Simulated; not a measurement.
# Zone-centre vibrations of Be₂C

Be₂C (space group Fm3̄m, No. 225), a = 4.325 Å. Zone-centre modes computed with PBE by linear response (a plane-wave cutoff of 1034 eV and 12 × 12 × 12 k-points). Each line is drawn with a width of 12 cm⁻¹, chosen for the plot; the lines are those of transverse modes, and the longitudinal ones of polar modes lie higher.

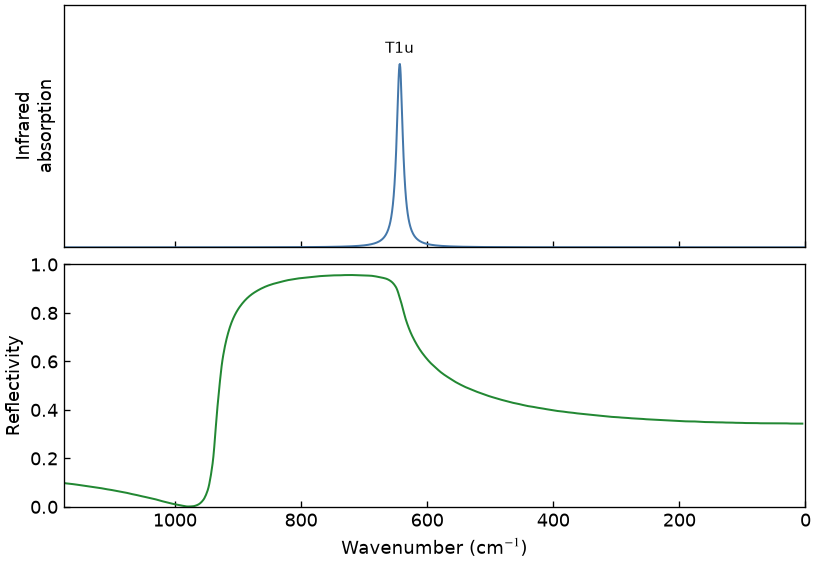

The primitive cell has three atoms, so there are 6 optical modes at the zone centre; they fall on two frequencies. Only the T1u mode at 643.5 cm⁻¹ shows in the infrared spectrum. The vibrations raise the dielectric constant from 6.94 (electrons alone) to 14.67. By the Lyddane–Sachs–Teller relation the longitudinal partner of the single infrared mode then lies at 935 cm⁻¹. More than 80 % of the light is reflected from about 635 to 905 cm⁻¹: the reststrahlen band. The reflectivity treats each mode as an oscillator whose damping is assumed to be 2 % of its frequency.

Measured cost: 23 s on 4 threads of Arm Neoverse V2, shared host (DFPT phonons, PBE, Be2C, 3 atoms, k-mesh 12×12×12, cutoff 1034 eV).
